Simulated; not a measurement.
# Charge states of Br_i in LaBr₃

A Br interstitial, placed in a void with 4 neighbours (Br_i) in LaBr₃ (P6₃/m), in a supercell of 72 atoms. The energies are PBEsol results of an electronic-structure code. Formation energies are given under La-rich conditions. The solid line is the lowest formation energy, dotted lines continue each charge state, and the slope is the charge.

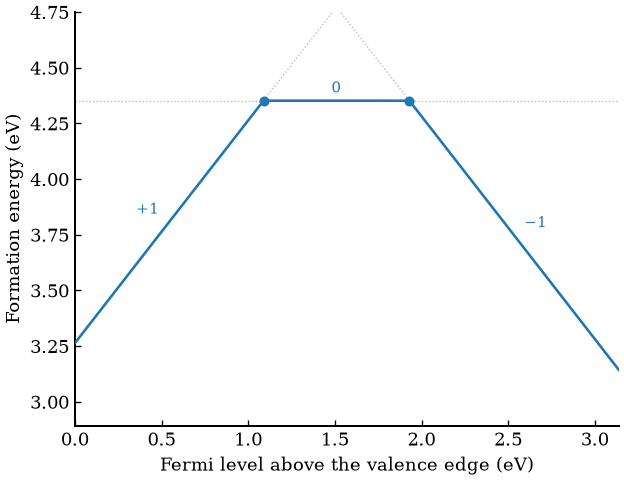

## Exercises

1. Which charge state is the lowest with the Fermi level 2.5 eV above the valence edge, and what does the defect cost there?
2. Where is the level ε(+1/0)?
3. Does it act as a donor or an acceptor when the Fermi level is in the middle of the gap?

## Answers

1. −1, at 3.78 eV.
2. 1.09 eV above the valence edge, which is 2.05 eV below the conduction edge.
3. Neither: it is neutral there.

Charge states from +1 to −1 were run. Only this site was run; in some charge states another one may be lower. Charged states carry corrections for the periodic images and the potential's zero, of up to 0.26 eV. The gap of 3.14 eV is that of PBEsol, which is as a rule too small; with a hybrid functional levels can move by several tenths of an eV too. Whether LaBr₃ takes this structure at room conditions isn't tested here. Compounds other than the host aren't considered in these limits.

Unless a measurement is named, the values are calculated.

Measured cost of this study's runs, whether or not they are used above, all on 8 threads of Arm Neoverse V1, shared host:

| run | level | formula | atoms | charge | k-mesh | cutoff | runs | wall time |
| --- | --- | --- | --- | --- | --- | --- | --- | --- |
| relaxation of atoms | PBEsol | La18Br55 | 73 | -1 | 1×1×1 | 420 eV | 1 | 3.8 min |
| relaxation of atoms | PBEsol, spin-polarised | La18Br55 | 73 | 0 | 1×1×1 | 420 eV | 1 | 11 min |
| relaxation of atoms | PBEsol | La18Br55 | 73 | +1 | 1×1×1 | 420 eV | 1 | 6 min |
| relaxation of atoms | PBEsol | LaBr3 | 24 | 0 | 1×1×3 | 420 eV | 1 | 16 s |
| SCF and bands | PBEsol | LaBr3 | 8 | 0 | 4×4×6 | 420 eV | 2 | 10 to 11 s each |
| SCF, from a saved state | PBEsol | La18Br55 | 73 | -1 | 2×2×2 | 420 eV | 1 | 3.3 min |
| SCF, from a saved state | PBEsol, spin-polarised | La18Br55 | 73 | 0 | 2×2×2 | 420 eV | 2 | 12 to 14 min each |
| SCF and fields at the nuclei, from a saved state | PBEsol, spin-polarised | La18Br55 | 73 | 0 | 2×2×2 | 420 eV | 1 | 6.2 min |
| SCF, from a saved state | PBEsol | La18Br55 | 73 | +1 | 2×2×2 | 420 eV | 1 | 3.2 min |
| SCF | PBEsol | LaBr3 | 24 | 0 | 2×2×6 | 420 eV | 1 | 24 s |
| place-levels (post-processing) | PBEsol | La18Br55 | 73 | 0 | – | – | 1 | 0.4 s |

Each time is that of one step. Some steps read the files of earlier runs, which need not all be listed here.
